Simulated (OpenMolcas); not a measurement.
# Dy²⁺ among point charges: CASSCF levels and susceptibility

Aim: the splitting of the states of Dy²⁺ in the field of 6 point charges, its lowest levels with spin-orbit coupling and its magnetic susceptibility.

Program: OpenMolcas 26.06. Level of theory: state-averaged CASSCF, spin-orbit coupling by RASSI with atomic mean-field integrals. These are calculated values, not measurements, unless marked.

**1. The atom as given**

* Species: Dy²⁺ (dysprosium, Z = 66, 64 electrons)
* Basis: ANO-RCC-VTZP [8s7p5d3f2g1h], 104 functions
* Scalar Hamiltonian: DKH2, point nucleus
* Inactive shells: 1s 2s 2p 3s 3p 3d 4s 4p 4d 5s 5p
* Active space: 10 electrons in 7 orbitals (4f)
* Some configurations of this space: 4f¹⁰
* Orbitals: optimised for the highest spin of each parity, averaged over all roots

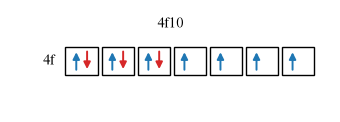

Occupation of the outer shells (arrows by Hund's rule).

The ion sits among 6 point charges of -1 e arranged as an octahedron (Oh), 2.46 Å from the ion.

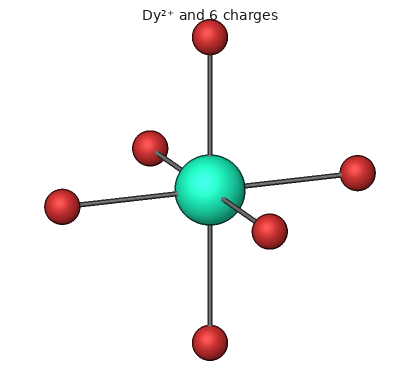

The ion and the point charges (red).

The work runs as a chain of OpenMolcas steps in one folder; each step below is one input file. Labels, J, g values, rates, χT and fits are worked out afterwards by a script from the matrices that RASSI stores. The input lists half of the charges; inversion (Group=XYZ) makes the rest.

**2. One- and two-electron integrals**

File a.inp:

```
&GATEWAY
Coord
1

Dy 0.0 0.0 0.0
Basis=ANO-RCC-VTZP
Group=XYZ
NoMove
AngMom=0.0 0.0 0.0
AMFI
XField
3 Angstrom 0
2.460000 0.000000 0.000000 -1.000000
0.000000 2.460000 0.000000 -1.000000
0.000000 0.000000 2.460000 -1.000000
&SEWARD
```

The program printed:

```text
Basis set label: DY.ANO-RCC...8S7P5D3F2G1H.

      Electronic valence basis set:
      ------------------
      Associated Effective Charge  66.000000 au
      Associated Actual Charge     66.000000 au
      Nuclear Model: Point charge

      Shell  nPrim  nBasis  Cartesian Spherical Contaminant
         s      25       8        X
         p      22       7        X
         d      15       5                 X
         f      11       3                 X
         g       4       2                 X
         h       2       1                 X
                  Relativistic Douglas-Kroll-Hess integrals:
                    - DKH order of Hamiltonian: 2
                    - DKH order of Properties : 0
                  Atomic mean-field integrals
```

**3. CASSCF: quintets of even parity, 35 roots**

File a.inp:

```
&RASSCF
FileOrb=start.orb
Symmetry=1
Spin=5
nActEl=10 0 0
Inactive=15 12
Ras2=0 7
CIRoot=35 35 1
SDav=35
CIMx=300
Iter=120 100
PrWF=0.3
OrbListing=Nothing
MaxOrb=0
>>> COPY $Project.JobIph JOB001
```

start.orb holds the contracted functions of the basis, ordered by shell, or the orbitals of the step before.

The program printed (excerpt; [...] marks lines left out):

```text
[...]
      Number of active orbitals                  7
[...]
      Spin quantum number                      2.0
[...]
      Active orbitals                            0   7
[...]
      Number of CSFs                            35
      Number of root(s) required                35
[...]
      Convergence after 11 iterations
[...]
      Natural orbitals and occupation numbers for root  1
      sym 2:   1.841382   1.158618   1.000000   1.158618   1.158618   1.841382   1.841382
      Natural orbitals and occupation numbers for root  2
      sym 2:   1.763597   1.323460   1.720691   1.227754   1.158657   1.526751   1.279090
      Natural orbitals and occupation numbers for root  3
      sym 2:   1.761354   1.720209   1.212328   1.164526   1.323840   1.272689   1.545054
::    RASSCF root number  1 Total energy: -12148.35637435
::    RASSCF root number  2 Total energy: -12148.35633059
::    RASSCF root number  3 Total energy: -12148.35633059
[...]
::    RASSCF root number 27 Total energy: -12148.23837658
::    RASSCF root number 28 Total energy: -12148.23837658
::    RASSCF root number 29 Total energy: -12148.23837658
::    RASSCF root number 30 Total energy: -12148.23765431
```

**4. CASSCF: triplets of even parity, 162 roots**

File a.inp:

```
&RASSCF
FileOrb=start.orb
Symmetry=1
Spin=3
nActEl=10 0 0
Inactive=15 12
Ras2=0 7
CIRoot=162 162 1
SDav=210
CIMx=300
Iter=120 100
PrWF=0.3
OrbListing=Nothing
MaxOrb=0
CIOnly
>>> COPY $Project.JobIph JOB002
```

The program printed (excerpt; [...] marks lines left out):

```text
[...]
      Number of active orbitals                  7
[...]
      Spin quantum number                      1.0
[...]
      Active orbitals                            0   7
[...]
      Number of CSFs                           210
      Number of root(s) required               162
[...]
      Natural orbitals and occupation numbers for root  1
      sym 2:   1.439281   1.436649   1.415660   1.414298   1.434856   1.437860   1.421395
      Natural orbitals and occupation numbers for root  2
      sym 2:   1.440115   1.436781   1.412662   1.420897   1.413227   1.437090   1.439228
      Natural orbitals and occupation numbers for root  3
      sym 2:   1.411460   1.441521   1.438969   1.413803   1.420535   1.437410   1.436301
::    RASSCF root number  1 Total energy: -12148.26781556
::    RASSCF root number  2 Total energy: -12148.26781556
::    RASSCF root number  3 Total energy: -12148.26781556
[...]
::    RASSCF root number 27 Total energy: -12148.23370909
::    RASSCF root number 28 Total energy: -12148.23370909
::    RASSCF root number 29 Total energy: -12148.23370909
::    RASSCF root number 30 Total energy: -12148.23370343
```

CIOnly: the orbitals of an earlier block are kept, and only the CI is solved.

**5. CASSCF: singlets of even parity, 162 roots**

File a.inp:

```
&RASSCF
FileOrb=start.orb
Symmetry=1
Spin=1
nActEl=10 0 0
Inactive=15 12
Ras2=0 7
CIRoot=162 162 1
SDav=196
CIMx=300
Iter=120 100
PrWF=0.3
OrbListing=Nothing
MaxOrb=0
CIOnly
>>> COPY $Project.JobIph JOB003
```

The program printed (excerpt; [...] marks lines left out):

```text
[...]
      Number of active orbitals                  7
[...]
      Spin quantum number                      0.0
[...]
      Active orbitals                            0   7
[...]
      Number of CSFs                           196
      Number of root(s) required               162
[...]
      Natural orbitals and occupation numbers for root  1
      sym 2:   1.243023   1.388861   1.412881   1.323324   1.412913   1.602186   1.616812
      Natural orbitals and occupation numbers for root  2
      sym 2:   1.592444   1.388861   1.492411   1.263917   1.237645   1.551332   1.473390
      Natural orbitals and occupation numbers for root  3
      sym 2:   1.306483   1.668277   1.279223   1.124401   1.470695   1.611980   1.538942
::    RASSCF root number  1 Total energy: -12148.21386651
::    RASSCF root number  2 Total energy: -12148.21386651
::    RASSCF root number  3 Total energy: -12148.21386626
[...]
::    RASSCF root number 27 Total energy: -12148.18523901
::    RASSCF root number 28 Total energy: -12148.18523901
::    RASSCF root number 29 Total energy: -12148.18434580
::    RASSCF root number 30 Total energy: -12148.18434580
```

CIOnly: the orbitals of an earlier block are kept, and only the CI is solved.

**6. State interaction with spin-orbit coupling**

File a.inp:

```
&RASSI
NrOfJobIphs=3 33 106 31
1 2 3 4 5 6 7 8 9 10 11 12 13 14 15 16 17 18 19 20 21 22 23 24 25 26 27
28 29 30 31 32 33
1 2 3 4 5 6 7 8 9 10 11 12 13 14 15 16 17 18 19 20 21 22 23 24 25 26 27
28 29 30 31 32 33 34 35 36 37 38 39 40 41 42 43 44 45 46 47 48 49 50 51
52 53 54 55 56 57 58 59 60 61 62 63 64 65 66 67 68 69 70 71 72 73 74 75
76 77 78 79 80 81 82 83 84 85 86 87 88 89 90 91 92 93 94 95 96 97 98 99
100 101 102 103 104 105 106
1 2 3 4 5 6 7 8 9 10 11 12 13 14 15 16 17 18 19 20 21 22 23 24 25 26 27
28 29 30 31
IphNames
JOB001
JOB002
JOB003
EJob
SpinOrbit
DIPRint=1.0
SOCoupling=1000.0
Subsets=2
Property=9
'ANGMOM' 1 'ANGMOM' 2 'ANGMOM' 3 'MLTPL  1' 1 'MLTPL  1' 2 'MLTPL  1' 3
'AMFI' 1 'AMFI' 2 'AMFI' 3
SOProperty=3
'ANGMOM' 1 'ANGMOM' 2 'ANGMOM' 3
```

The program printed:

```text
SPIN-FREE ENERGIES:
  (Shifted by EMIN (a.u.) =     -12148.3563743536)

 SF State       Relative EMIN(au)   Rel lowest level(eV)    D:o, cm**(-1)      L_eff

     1             0.0000000000        0.0000000000              0.0000         6.0
     2             0.0000437669        0.0011909590              9.6057         6.0
     3             0.0000437669        0.0011909590              9.6057         6.0
     4             0.0000437669        0.0011909590              9.6057         6.0
     5             0.0000656938        0.0017876201             14.4181         6.0
     6             0.0000656938        0.0017876201             14.4181         6.0
     7             0.0007385413        0.0200967339            162.0911         6.0
     8             0.0007385413        0.0200967339            162.0911         6.0
     9             0.0007385413        0.0200967339            162.0911         6.0
    10             0.0007999968        0.0217690217            175.5790         6.0
    11             0.0007999968        0.0217690217            175.5790         6.0
    12             0.0007999968        0.0217690217            175.5790         6.0
    13             0.0009023999        0.0245555528            198.0539         6.0
    14             0.0745073287        2.0274476983          16352.4685         3.0
    15             0.0745073287        2.0274476983          16352.4685         3.0
    16             0.0745073287        2.0274476983          16352.4685         3.0
    17             0.0748611181        2.0370748001          16430.1163         0.0
    18             0.0750195827        2.0413868411          16464.8953         3.0
    19             0.0750195827        2.0413868411          16464.8953         3.0
    20             0.0750195827        2.0413868411          16464.8953         3.0
    21             0.0755398945        2.0555452450          16579.0905         3.0
    34             0.0885587946        2.4098075653          19436.4088         7.0
    35             0.0885587946        2.4098075653          19436.4088         7.0
    36             0.0885587946        2.4098075653          19436.4088         7.0
    37             0.0885629605        2.4099209255          19437.3231         7.0
    38             0.0885629605        2.4099209255          19437.3231         7.0
    39             0.0885629605        2.4099209255          19437.3231         7.0
    40             0.0887073856        2.4138509314          19469.0207         7.0
    41             0.0887241635        2.4143074819          19472.7031         7.0
    42             0.0887241635        2.4143074819          19472.7031         7.0
    43             0.0887241635        2.4143074819          19472.7031         7.0
    44             0.0887353946        2.4146130969          19475.1680         7.0
    45             0.0887353946        2.4146130969          19475.1680         7.0
    46             0.0887683601        2.4155101322          19482.4031         7.0
    47             0.0887683601        2.4155101322          19482.4031         7.0
    48             0.0887683601        2.4155101322          19482.4031         7.0
    49             0.1129736808        3.0741704633          24794.8569         5.0
    50             0.1129736808        3.0741704633          24794.8569         5.0
    51             0.1129736808        3.0741704633          24794.8569         5.0
    52             0.1130707322        3.0768113681          24816.1573         5.0
Eigenvalues of complex Hamiltonian:
   -----------------------------------
  (Shifted by EMIN (a.u.) =     -12148.3563743536)

 SO State       Relative EMIN(au)   Rel lowest level(eV)    D:o, cm**(-1)     J-value

     1            -0.0301825637        0.0000000001              0.0000         6.3
     2            -0.0301825637        0.0000000000              0.0000         6.6
     3            -0.0301775679        0.0001359416              1.0964         7.6
     4            -0.0301775679        0.0001359416              1.0964         2.8
     5            -0.0301775679        0.0001359415              1.0964         7.8
     6            -0.0301672835        0.0004157964              3.3536         6.4
     7            -0.0296812860        0.0136404620            110.0177         5.9
     8            -0.0296812860        0.0136404620            110.0177         5.9
     9            -0.0296812860        0.0136404620            110.0177         7.5
    10            -0.0296627953        0.0141436196            114.0760         7.0
    11            -0.0296627953        0.0141436196            114.0760         6.2
    12            -0.0296627953        0.0141436196            114.0760         6.2
    13            -0.0295054075        0.0184263578            148.6186         7.0
    14            -0.0295054075        0.0184263579            148.6186         5.8
    15            -0.0294853372        0.0189724995            153.0235         6.5
    16            -0.0294853372        0.0189724996            153.0235         6.3
    17            -0.0294853372        0.0189724996            153.0235         6.5
    18            -0.0105930279        0.5330584242           4299.4061         4.9
    19            -0.0105930279        0.5330584242           4299.4061         6.7
    20            -0.0105930279        0.5330584243           4299.4061         5.1
    21            -0.0105718954        0.5336334703           4304.0442         6.6
    22            -0.0105718954        0.5336334703           4304.0442         5.1
    23            -0.0105718954        0.5336334702           4304.0442         5.1
    24            -0.0103433553        0.5398523609           4354.2029         5.6
    25            -0.0102765277        0.5416708350           4368.8699         6.2
    26            -0.0102765277        0.5416708350           4368.8699         4.6
    27            -0.0102765277        0.5416708349           4368.8699         5.9
    28            -0.0102369426        0.5427480006           4377.5578         5.8
    29            -0.0102369426        0.5427480005           4377.5578         5.4
    30            -0.0101635819        0.5447442463           4393.6587         5.5
    31            -0.0101635819        0.5447442462           4393.6587         5.8
    32            -0.0101635819        0.5447442462           4393.6587         5.6
    33             0.0038322245        0.9255895385           7465.3831         5.1
    34             0.0038322245        0.9255895386           7465.3831         4.5
    35             0.0038515908        0.9261165227           7469.6335         5.1
    36             0.0038515908        0.9261165227           7469.6335         3.7
    37             0.0038515908        0.9261165227           7469.6335         5.5
    38             0.0039303272        0.9282590506           7486.9142         4.8
    39             0.0040597086        0.9317796977           7515.3101         5.4
    40             0.0040597086        0.9317796978           7515.3101         4.5
    41             0.0040597086        0.9317796977           7515.3101         4.5
Weights of the five most important spin-orbit-free states for each spin-orbit state.

 SO State  Total energy (au)           Spin-free states, spin, and weights
 -------------------------------------------------------------------------------------------------------
    1        -0.030183       4 2.0  0.2841    1 2.0  0.2294    5 2.0  0.1210    6 2.0  0.1210    3 2.0  0.1194
    2        -0.030183       2 2.0  0.2436    1 2.0  0.2294    3 2.0  0.2003    5 2.0  0.1210    6 2.0  0.1210
    3        -0.030178       4 2.0  0.4419    6 2.0  0.1968    1 2.0  0.1561    5 2.0  0.1233    3 2.0  0.0215
    4        -0.030178       3 2.0  0.2830    6 2.0  0.2732    2 2.0  0.1673    1 2.0  0.1561    5 2.0  0.0469
    5        -0.030178       5 2.0  0.3100    2 2.0  0.2961    3 2.0  0.1702    1 2.0  0.1561   39 1.0  0.0113
    6        -0.030167       6 2.0  0.2415    5 2.0  0.2415    4 2.0  0.1560    3 2.0  0.1560    2 2.0  0.1560
    7        -0.029681       9 2.0  0.2395    8 2.0  0.1679    7 2.0  0.1215    6 2.0  0.0943   11 2.0  0.0597
    8        -0.029681       8 2.0  0.2411    9 2.0  0.1672    7 2.0  0.1207    6 2.0  0.0662    2 2.0  0.0600
    9        -0.029681       7 2.0  0.2867    9 2.0  0.1222    8 2.0  0.1199    5 2.0  0.1017    4 2.0  0.0682
   10        -0.029663      12 2.0  0.1395    7 2.0  0.1303   10 2.0  0.1272    8 2.0  0.1231    9 2.0  0.1158
   11        -0.029663      11 2.0  0.1388    9 2.0  0.1285    8 2.0  0.1237    7 2.0  0.1170   10 2.0  0.1029
   12        -0.029663      11 2.0  0.1278    9 2.0  0.1249    8 2.0  0.1224    7 2.0  0.1218   10 2.0  0.1073
```

Time for these steps: 88 s (1 thread, shared host).

States without spin-orbit coupling:

| state | degeneracy | E (cm-1) | free-ion L (%) |
| --- | --- | --- | --- |
| 5A2 | 1 | 0 | I (100) |
| 5T2 | 3 | 10 | I (100) |
| 5E | 2 | 14 | I (100) |
| 5T2 | 3 | 162 | I (100) |
| 5T1 | 3 | 176 | I (100) |
| 5A1 | 1 | 198 | I (100) |
| 5T1 | 3 | 16352 | F (100) |
| 5A1 | 1 | 16430 | S (100) |
| 5T2 | 3 | 16465 | F (100) |
| 5A2 | 1 | 16579 | F (100) |
| 3T1 | 3 | 19436 | K (100) |
| 3T2 | 3 | 19437 | K (100) |
| 3A2 | 1 | 19469 | K (100) |
| 3T2 | 3 | 19473 | K (100) |
| 3E | 2 | 19475 | K (100) |
| 3T1 | 3 | 19482 | K (100) |
| 3T1 | 3 | 24795 | H (100) |
| 3T2 | 3 | 24816 | H (100) |
| 3E | 2 | 24916 | H (99) |
| 3T1 | 3 | 24941 | H (100) |
| 5T2 | 3 | 25548 | G (100) |
| 5E | 2 | 25785 | G (100) |
| 5T1 | 3 | 25898 | G (100) |
| 5A1 | 1 | 26056 | G (100) |

With spin-orbit coupling:

```
E (cm-1)  Degeneracy  Label  2S+1     J  abs mJ (%)
     0.0           2      E     5  8.00      2 (50)
     1.1           3     T1     5  8.00      1 (46)
     3.4           1     A1     5  8.00      0 (52)
   110.0           3     T2     5  8.00      7 (37)
   114.1           3     T1     5  8.00      4 (33)
   148.6           2      E     5  8.00      6 (50)
   153.0           3     T2     5  8.00      5 (51)
    4299           3     T1     5  7.00      7 (34)
    4304           3     T2     5  7.00      7 (33)
    4354           1     A2     5  7.00      2 (54)
    4369           3     T2     5  7.00      3 (49)
    4378           2      E     5  7.00      4 (50)
    4394           3     T1     5  7.00      5 (55)
    7465           2      E     5  6.00      0 (44)
    7470           3     T2     5  6.00      1 (54)
    7487           1     A2     5  6.00      2 (69)
    7515           3     T2     5  6.00      5 (38)
    7527           3     T1     5  6.00      4 (33)
    7538           1     A1     5  6.00      4 (87)
    9841           3     T1     5  5.00      5 (35)
    9864           3     T2     5  5.00      2 (33)
    9892           2      E     5  5.00      2 (50)
    9904           3     T1     5  5.00      3 (58)
   11671           1     A1     5  4.00      0 (58)
```

The table of states holds 24 of 71 computed; the rest, higher up, is left out.

Powder χT (cm³ K/mol): 11.59 at 2 K, 12.31 at 5 K, 12.53 at 10 K, 12.77 at 20 K, 13.28 at 50 K, 13.69 at 100 K, 13.83 at 150 K, 13.88 at 200 K, 13.91 at 250 K, 13.93 at 300 K.

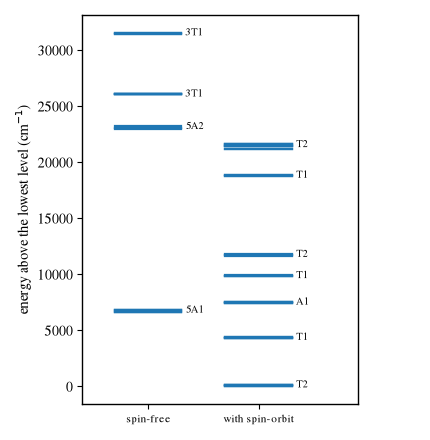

The states in the field without (left) and with (right) spin-orbit coupling.

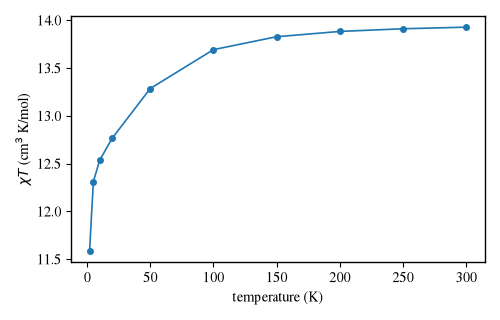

χT against temperature.

Stevens parameters of the J = 8 multiplet, 153 cm⁻¹ wide (cm⁻¹): B40 = -3.586e-03, B44 = -1.793e-02, B60 = -3.483e-06, B64 = 7.315e-05.

Orbitals of the lowest block (energies include the constant potential of the surroundings):

| shell | space | energy (hartree) | mean occupation | ⟨r²⟩ (bohr²) |
| --- | --- | --- | --- | --- |
| 1s | inactive | -1982.9926 | 2.000 | 0.000576 |
| 2s | inactive | -334.2754 | 2.000 | 0.00943 |
| 2p | inactive | -297.0902 | 6.000 | 0.00764 |
| 3s | inactive | -75.7216 | 2.000 | 0.0624 |
| 3p | inactive | -64.0013 | 6.000 | 0.0626 |
| 3d | inactive | -48.5533 | 10.000 | 0.0527 |
| 4s | inactive | -15.2469 | 2.000 | 0.318 |
| 4p | inactive | -11.2792 | 6.000 | 0.359 |
| 4d | inactive | -5.6859 | 10.000 | 0.436 |
| 4f | RAS2 |  | 10.000 | 0.904 |
| 5s | inactive | -1.3997 | 2.000 | 1.99 |
| 5p | inactive | -0.3696 | 6.000 | 2.74 |

**7. Outcome**

| quantity | value |
| --- | --- |
| method | CASSCF |
| spin-free ground state | 5A2, 1-fold in its orbital part |
| first state of the same spin within the active space | 5T2 at 9.61 cm⁻¹ |
| lowest level | 2-fold E, g = 0.00, 0.00, 0.00 |
| next level | 1.1 cm⁻¹ |
| χT at 300 K | 13.93 cm³ K/mol |
| effective moment at 300 K | 10.55 μB |

What this shows: The spin-free ground state (5A2) comes to 100 % from free-ion I terms and keeps the highest spin of the shell. The triplets, singlets rest on orbitals optimised for another spin in at least one step, which raises them against the optimised states. Not all states of the active space went into the spin-orbit step. High states of lower spin are left out of the spin-orbit mixing, and CASSCF puts spin-flip levels too high. Point charges carry no covalency, so the field is a model and not that of real ligands.

The OpenMolcas run behind this needed 88 s (wall time) on one thread (processor not recorded).
